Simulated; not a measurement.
## AgBr (Fm-3m): phonons against volume

Wanted: mode Grüneisen parameters of AgBr and a free-energy fit over volumes.

Experimental results on record:
- volume expansion coefficient 102.3 1e-6/K near room temperature (given in “Descriptors for thermal expansion in solids”, 2017, arXiv:1701.03966)

Main program and level: unnamed code; DFT PBE, scalar-relativistic, plane waves, PAW.

The database entry behind the starting cell differs from later determinations by our own check (about 0.6 % short of the room-temperature cell), so it need not match the best structure at ambient conditions.

### Step 1. The structure

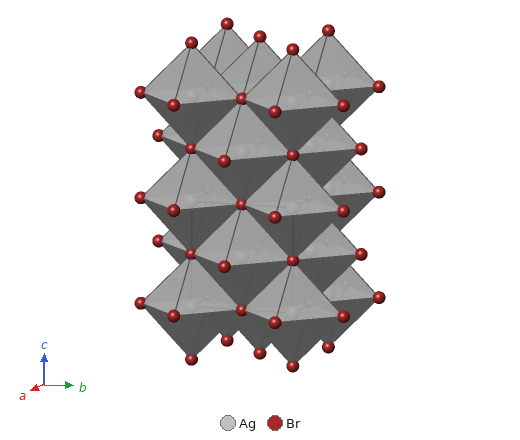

Start, viewed slightly off an axis; silver light grey, bromine red. 1×1×2 cells are drawn. This picture shows the conventional cell, with its axes. Some periodic images of atoms are drawn too.

Coordinates:

```cif
data_structure
_symmetry_space_group_name_H-M 'Fm-3m'
_symmetry_Int_Tables_number 225
_cell_length_a 5.7403
_cell_length_b 5.7403
_cell_length_c 5.7403
_cell_angle_alpha 90.000
_cell_angle_beta 90.000
_cell_angle_gamma 90.000
_cell_volume 189.15
loop_
_atom_site_label
_atom_site_type_symbol
_atom_site_symmetry_multiplicity
_atom_site_Wyckoff_symbol
_atom_site_fract_x
_atom_site_fract_y
_atom_site_fract_z
_atom_site_occupancy
Ag1 Ag 4 a 0.00000 0.00000 0.00000 1
Br1 Br 4 b 0.50000 0.00000 0.00000 1
```

### Step 2. Probe on a coarse mesh

A cheap single point shows whether the cell is a metal or an insulator and how far it is from rest; that sets the k-mesh and the occupations of what follows.

File input.yaml:

```yaml
crystal:
  lattice:
    - [0.0, 2.87015, 2.87015]
    - [2.87015, 0.0, 2.87015]
    - [2.87015, 2.87015, 0.0]
  atoms:
    - { symbol: Ag, position: [0.0, 0.0, 0.0] }
    - { symbol: Br, position: [0.5, 0.5, 0.5] }
kpoints:
  mp_grid: { grid: [6, 6, 6] }
hamiltonian:
  xc: pbe
scf:
  occupations: { method: gaussian, width: 0.1 }
output:
  forces: true
  stress: true
  eigenvalues: true
```

The run is started by

```
dft run input.yaml --threads 2 --pin off --max-ram 5120MiB --backend cpu --events-out ev --progress --plain --runs-dir out
```

Numbers of over 12 decimals in the logs are rounded to 6 here.

What it wrote:

```text
Engine: dft, aarch64-unknown-linux-gnu
Pseudopotentials: kind: paw
Pseudopotential: Ag, paw, valence charge 19, recommended cutoff 420 eV (normal), Ag.paw
Pseudopotential: Br, paw, valence charge 7, recommended cutoff 420 eV (normal), Br.paw
Functional definition: PBE
  parameter kappa = 0.804
  parameter beta = 0.066725
  exchange = pbe_x(kappa = kappa, mu = beta*pi^2/3)
  correlation = pbe_c(beta = beta)
Crystal: 2 atoms, lattice volume = 47.287 Å³
Basis set: ecut = 420 eV, 941 PW (Γ), exchange–correlation on 60×60×60 points (8 copies of the dense FFT grid, shifted against one another)
Bands: 17, of which v1, the nominal top of the filled ones, is band 13 counted from 1 (12 counted from 0)
Symmetry: 48 space group operations
Space group: Fm-3m (ITA 225), of the structure as read, at distance tolerance 3.6e-5 Å
k-points: 16 of 216
Non-local potential: Ag, projectors of the file, l = 0: 3, l = 1: 2, l = 2: 2, l = 3: 1
Non-local potential: Br, projectors of the file, l = 0: 2, l = 1: 2, l = 2: 2
PAW form: soft (Blöchl's): semilocal exchange-correlation on the pseudo side does not see the compensation charge
PAW one-centre angular grid: Ag, 590 points (default); XC on 64 Gauss nodes
PAW one-centre angular grid: Br, 110 points (default); XC on 64 Gauss nodes
Initial density: superposition of atomic densities (neutral atoms: chi_scale 0, normalization atom), corrected by the library's trained network
Initial wavefunctions: pseudopotential atomic-orbital guess
Functional: x = pbe(κ = 0.804, μ = 0.219515), c = pbe(β = 0.066725)
SCF iter   1: F=—  HF=-10374.345840 eV  |F-HF|=—  |Δ(HF+E_count)|=         —  Δρ=3.55e-4  dr2=3.00e-5  ethr=1.77e-3  ⟨swp⟩=5.7  Hψ=1274  notcnv=0
preconditioner: auto → none  [insulator: Δε(μ)=0.669 eV  Ē_g=10.606 eV  σ=0.100 eV  W_gap=1.00  n_scr=14 (ndim 8)  ℏωp=22.9 eV  f_vac=0.022  D(μ)=0.00/eV (n_scr^D=0)  ε∞_Penn≈5.7]
SCF iter   2: F=—  HF=-10374.347567 eV  |F-HF|=—  |Δ(HF+E_count)|=   1.73e-3  Δρ=2.28e-4  dr2=1.15e-5  ethr=1.16e-7  ⟨swp⟩=4.6  Hψ=865  notcnv=0
SCF iter   3: F=—  HF=-10374.347591 eV  |F-HF|=—  |Δ(HF+E_count)|=   2.47e-5  Δρ=1.22e-4  dr2=5.31e-6  ethr=4.41e-8  ⟨swp⟩=2.0  Hψ=476  notcnv=0
SCF iter   4: F=—  HF=-10374.347593 eV  |F-HF|=—  |Δ(HF+E_count)|=   2.19e-6  Δρ=3.11e-5  dr2=1.53e-7  ethr=2.04e-8  ⟨swp⟩=2.0  Hψ=397  notcnv=0
iter 5 did not close the SCF: its close was put off for the readings that it lacked (scf_convergence_deferred on its scf_iter line)
SCF iter   5: F=-10374.347594 eV  HF=-10374.347594 eV  |F-HF|=3.76e-9  |Δ(HF+E_count)|=   9.92e-7  Δρ=6.55e-6  dr2=1.64e-8  ethr=5.87e-10  ⟨swp⟩=2.0  Hψ=432  notcnv=0
SCF iter   6: F=-10374.347594 eV  HF=-10374.347594 eV  |F-HF|=1.66e-9  |Δ(HF+E_count)|=   9.76e-9  Δρ=1.39e-6  dr2=5.31e-10  ethr=6.31e-11  ⟨swp⟩=2.8  Hψ=1089  notcnv=0
SCF 1 converged in 6 iterations: F = -10374.347594 eV  dr2 = 5.31e-10
  greatest PAW one-centre occupation: 1.000 electrons in one spin orbital (limit 2), on the Ag atom at site 0 (counted from 0), in its partial waves of l = 0
SCF converged after 6 iterations
Free energy (F): -10374.347594 eV
Harris-Foulkes:  -10374.347594 eV  (|F-HF|=1.66e-9)
Internal energy: -10374.347594 eV  (E = F + TS)
E sigma→0 (E₀):  -10374.347594 eV
Entropy (-TS):   -0.000000 eV (-0.000 meV/atom)
Fermi energy:    8.559686 eV
--- Per-component energies (eV) ---
  E_band       = -361.598713
  E_kinetic    = 661.725148
  E_local      = -3325.117292  (includes V_loc(G=0)·N_el)
  E_nonlocal   = 153.895938
  E_hartree    = 1456.096183
  E_xc         = -447.560343
  E_vxc        = -336.083135  (∫ρ·V_xc dr)
  E_paw        = -6152.069034  (= ΣΔE_a)
  E_vpaw       = -428.213496  (= ΣTr[D̂ρ^β])
  E_aug_tail   = 0.000319  (compensation charges beyond the density's cutoff)
  E_ewald      = -2721.318514
  E_smearing   = -0.000000  (= −TS)
  E_closure    = 0.000000  (closes the sum)
  Σ components = -10374.347594   (vs F -10374.347594, Δ=0.00e0)
--- Forces (eV/Å), atoms counted from 1 ---
  atom   1  Ag    -0.00000000     0.00000000     0.00000000
  atom   2  Br     0.00000000    -0.00000000    -0.00000000
  max |Σ_I F_I| component: 7.23e-31 eV/Å
--- Stress (GPa, compression-positive) ---
        2.342547      -0.000000       0.000000
       -0.000000       2.342547      -0.000000
        0.000000       0.000000       2.342547
  P = ⅓ Tr σ = 2.3425 GPa (23.425 kbar)
--- Band table (eV; the first three rows and the last of 16) ---
  k-point 0: bands = [... 9 lower, 5.4102, 6.2742, 6.2742, 6.2742, 8.8807, 18.1315, 18.1315, 18.1315]
  k-point 1: bands = [... 9 lower, 5.4839, 5.8790, 6.9775, 6.9775, 10.1922, 16.2547, 17.3563, 17.3563]
  k-point 2: bands = [... 9 lower, 5.6372, 5.9652, 7.8362, 7.8362, 11.7064, 14.8641, 15.6695, 15.6695]
  k-point 15: bands = [... 9 lower, 5.8274, 5.8298, 5.9023, 6.5735, 11.2243, 15.4743, 16.4120, 16.4786]
```

It took 0.91 s on 2 threads of Arm Neoverse V2, shared host; peak memory 0.28 GiB; 1 s of CPU time.

Reading the cycles: dr2 is the Hartree energy of the density residual (eV), the measure of convergence; HF is the Harris–Foulkes estimate of the energy, which meets the free energy F at convergence.

Numbers from this step:

```
pressure          : 2.343 GPa
volume per atom   : 23.64 Å³
gap on the k-mesh : 0.6719 eV
```

The start is under 2.3 GPa at this level and looks like an insulator or semiconductor on this mesh.

### Step 3. Finding the static equilibrium

The vibrations must be taken about the equilibrium of this functional, not about the starting cell, so the structure is relaxed.

input.yaml, the sections that differ from step 2:

```yaml
kpoints:
  mp_grid: { grid: [8, 8, 8] }
scf:
  occupations: { method: gaussian, width: 0.02 }
relax:
  adjacent_minimum: "off"
  f_tol: 0.005
  max_steps: 80
  cell: { stress_tol: 0.05 }
# crystal, hamiltonian, output: as in step 2
```

What it wrote:

```text
[...]
Crystal: 2 atoms, lattice volume = 47.287 Å³
Basis set: ecut = 420 eV, 941 PW (Γ), exchange–correlation on 60×60×60 points (8 copies of the dense FFT grid, shifted against one another)
Bands: 17, of which v1, the nominal top of the filled ones, is band 13 counted from 1 (12 counted from 0)
Symmetry: 48 space group operations
[...]
k-points: 29 of 512
[...]
SCF iter   1: F=—  HF=-10374.347209 eV  |F-HF|=—  |Δ(HF+E_count)|=         —  Δρ=3.83e-4  dr2=4.06e-5  ethr=1.77e-3  ⟨swp⟩=5.1  Hψ=2450  notcnv=0
[...]
SCF iter   6: F=-10374.348862 eV  HF=-10374.348862 eV  |F-HF|=1.22e-9  |Δ(HF+E_count)|=   2.43e-8  Δρ=2.93e-6  dr2=3.30e-9  ethr=3.57e-10  ⟨swp⟩=2.4  Hψ=1750  notcnv=0
SCF 1 converged in 6 iterations: F = -10374.348862 eV  dr2 = 3.30e-9
[...]
relax step   1: F+E_penalty+E_count = -10374.34886198 eV  Δ(F+E_penalty+E_count) = +0.000e0 eV  max|allowed force component| = 3.760e-29 eV/Å  Δτ_max = 0.0000 Å  P = +2.324 GPa  Ω = 47.287 Å³  (6 SCF iters, dr2 threshold 1.00e-7 eV, accepted)
Crystal: 2 atoms, lattice volume = 50.265 Å³
[...]
iter 1 solved again at ethr=5.43e-6 eV; its pass at ethr=3.10e-3 eV (dr2=1.41e-3 eV) is discarded
[...]
SCF iter   6: F=-10374.365198 eV  HF=-10374.365198 eV  |F-HF|=4.47e-9  |Δ(HF+E_count)|=   2.58e-7  Δρ=3.38e-6  dr2=5.37e-9  ethr=7.69e-10  ⟨swp⟩=5.8  Hψ=2182  notcnv=0
SCF 2 converged in 6 iterations: F = -10374.365198 eV  dr2 = 5.37e-9
relax step   2: F+E_penalty+E_count = -10374.36519751 eV  Δ(F+E_penalty+E_count) = -1.634e-2 eV  max|allowed force component| = 4.142e-30 eV/Å  Δτ_max = 0.0000 Å  P = -0.326 GPa  Ω = 50.265 Å³  energy of the carried Pulay correction = -6.667e-4 eV  (6 SCF iters, dr2 threshold 2.00e-7 eV, accepted)
Crystal: 2 atoms, lattice volume = 49.879 Å³
[...]
SCF iter   4: F=-10374.365719 eV  HF=-10374.365719 eV  |F-HF|=1.66e-8  |Δ(HF+E_count)|=   6.11e-8  Δρ=1.67e-5  dr2=9.85e-8  ethr=7.69e-10  ⟨swp⟩=6.0  Hψ=2334  notcnv=0
SCF 3 converged in 4 iterations: F = -10374.365719 eV  dr2 = 9.85e-8
relax step   3: F+E_penalty+E_count = -10374.36571942 eV  Δ(F+E_penalty+E_count) = -5.219e-4 eV  max|allowed force component| = 4.515e-30 eV/Å  Δτ_max = 0.0000 Å  P = -0.037 GPa  Ω = 49.879 Å³  energy of the carried Pulay correction = -5.841e-4 eV  (4 SCF iters, dr2 threshold 2.00e-7 eV, accepted)
[...]
SCF iter   6: F=-10374.366232 eV  HF=-10374.366232 eV  |F-HF|=0.00e0  |Δ(HF+E_count)|=   6.41e-9  Δρ=6.83e-8  dr2=1.29e-12  ethr=1.00e-12  ⟨swp⟩=6.8  Hψ=2372  notcnv=0
SCF 4 converged in 6 iterations: F = -10374.366232 eV  dr2 = 1.29e-12
relax step   4: F+E_penalty+E_count = -10374.36623198 eV  Δ(F+E_penalty+E_count) = -5.126e-4 eV  max|allowed force component| = 3.172e-30 eV/Å  Δτ_max = 0.0000 Å  P = -0.047 GPa  Ω = 49.879 Å³  stress off target by 4.73e-2 GPa  SCF on the basis re-selected at this cell (its energy is not comparable with the rows above)  (6 SCF iters)
basis re-selected at this cell: Δ(F+E_penalty+E_count) = -5.126e-4 eV, ΔP = -0.010 GPa vs the last step (what re-selecting the basis moved, of the pressure what is left beyond the Pulay correction that the steps carried, after the strain that the cell walked since its last selection, with what the two solves' SCF thresholds leave and, on support functions, any second-order correction that the steps lacked; it is no m [...]
SCF converged after 6 iterations
Free energy (F): -10374.366232 eV
[...]
Internal energy: -10374.366232 eV  (E = F + TS)
E sigma→0 (E₀):  -10374.366232 eV
Fermi energy:    7.677502 eV
[...]
--- Stress (GPa, compression-positive) ---
       -0.047253       0.000000      -0.000000
        0.000000      -0.047253       0.000000
        0.000000       0.000000      -0.047253
  P = ⅓ Tr σ = -0.0473 GPa (-0.473 kbar)
--- Band table (eV; the first three rows and the last of 29) ---
  k-point 0: bands = [... 9 lower, 4.7510, 5.5870, 5.5870, 5.5870, 8.0213, 17.2698, 17.2698, 17.2698]
  k-point 1: bands = [... 9 lower, 4.7885, 5.2381, 6.0075, 6.0075, 8.8302, 15.9486, 16.8708, 16.8708]
  k-point 2: bands = [... 9 lower, 4.8814, 5.1932, 6.6393, 6.6393, 10.1550, 14.4899, 15.5840, 15.5840]
  k-point 28: bands = [... 9 lower, 5.1099, 5.2164, 5.2164, 5.9454, 11.0454, 14.4655, 14.9981, 14.9981]
--- Relaxed structure (3 steps of the walk, 3 accepted, 1 SCFs on fresh bases) ---
  F+E_penalty+E_count = -10374.36623198 eV   max|allowed force component| = 3.172e-30 eV/Å   (the final SCF, on the basis selected at the relaxed cell)
  cell:  # Å, volume = 49.8792 Å³
    - [0, 2.921661, 2.921661]
    - [2.921661, 0, 2.921661]
    - [2.921661, 2.921661, 0]
  atoms:
    - { symbol: Ag, position: [0, 0, 0] }
    - { symbol: Br, position: [0.5, 0.5, 0.5] }
```

The job ended after 3 s (2 threads; peak memory 0.32 GiB; 5.6 s of CPU time).

Step by step:

```csv
step,energy less that of the first step (eV),largest force component (eV/Å),pressure (GPa),volume (Å³)
1,0.0000,0.0000,2.32,47.29
2,-0.0163,0.0000,-0.33,50.27
3,-0.0169,0.0000,-0.04,49.88
4*,-0.0174,0.0000,-0.05,49.88
```

Relaxation steps marked * repeat the geometry before them on a plane-wave basis chosen anew for their cell, so energy and pressure can jump there.

The run keeps the 48 symmetry operations that it works with, so distortions that break them were not tested.

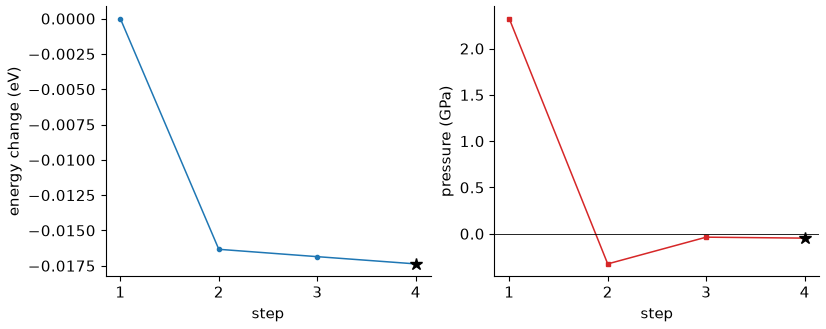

Energy and pressure along the relaxation. Stars mark steps on a basis chosen anew.

```csv
"conventional cell, symmetrised",before,after,change
a (Å),5.740,5.843,+1.8 %
b (Å),5.740,5.843,+1.8 %
c (Å),5.740,5.843,+1.8 %
volume (Å³/atom),23.64,24.94,+5.5 %
```

The relaxed structure:

```
Ag Br
1.0
     0.00000    2.92166    2.92166
     2.92166    0.00000    2.92166
     2.92166    2.92166    0.00000
Ag Br
1 1
Direct
  0.00000 0.00000 0.00000
  0.50000 0.50000 0.50000
```

Numbers from this step:

```
pressure          : -0.04725 GPa
gap on the k-mesh : 0.6888 eV
volume per atom   : 24.94 Å³
```

The relaxation ends with a pressure of -0.05 GPa.

### Step 4. Tight relaxation

The relaxation is repeated with tighter thresholds on force and stress, since phonons are sensitive to what is left; a change of mesh or smearing in the input moves the cell too.

input.yaml, the sections that differ from step 3:

```yaml
crystal:
  lattice:
    - [0.0, 2.9216610935, 2.9216610935]
    - [2.9216610935, 0.0, 2.9216610935]
    - [2.9216610935, 2.9216610935, 0.0]
  atoms:
    - { symbol: Ag, position: [0.0, 0.0, 0.0] }
    - { symbol: Br, position: [0.5, 0.5, 0.5] }
scf:
  occupations: { method: fixed }
relax:
  adjacent_minimum: "off"
  f_tol: 0.001
  max_steps: 60
  cell: { stress_tol: 0.01 }
# kpoints, hamiltonian, output: as in step 3
```

What it wrote:

```text
[...]
Crystal: 2 atoms, lattice volume = 49.879 Å³
Basis set: ecut = 420 eV, 941 PW (Γ), exchange–correlation on 60×60×60 points (8 copies of the dense FFT grid, shifted against one another)
Bands: 17, of which v1, the nominal top of the filled ones, is band 13 counted from 1 (12 counted from 0)
Symmetry: 48 space group operations
[...]
k-points: 29 of 512
[...]
k-point 28: bands = [... 9 lower, 5.1266, 5.2328, 5.2328, 5.9625, 11.0675, 14.4861, 15.0188, 15.0188]
--- Relaxed structure (2 steps of the walk, 2 accepted, 1 SCFs on fresh bases) ---
[...]
cell:  # Å, volume = 49.8157 Å³
    - [0, 2.920420, 2.920420]
    - [2.920420, 0, 2.920420]
    - [2.920420, 2.920420, 0]
  atoms:
    - { symbol: Ag, position: [0, 0, 0] }
    - { symbol: Br, position: [0.500000, 0.500000, 0.500000] }
[key lines of the parts left out:]
SCF converged after 5 iterations
Free energy (F): -10374.366238 eV
Fermi energy:    7.352822 eV
P = ⅓ Tr σ = 0.0020 GPa (0.020 kbar)
```

Elapsed: 2.2 s, on 2 threads; peak memory 0.31 GiB.

Little changed from the start: no atom moved by 0.005 Å and no cell edge by 0.1 %.

Numbers from this step:

- pressure: 0.001979 GPa
- gap on the k-mesh: 0.6883 eV
- volume per atom: 24.91 Å³

The residual pressure is 0.0020 GPa, small enough for phonons.

(Part 1 of 3 ends here.)

[Logs are printed without paths, hosts, clocks, repeated set-up lines and the standing remarks that a program may print on its own settings, such as how far it seeks lower states.]

[Hosts, paths, dates, database ids (printed as entryN), source tags and the programs' standing remarks are cut or masked in the printed files.]

[A step with changed settings may run another functional than the one named; its input shows which.]

[Of the runs on displaced cells, only some may be shown.]
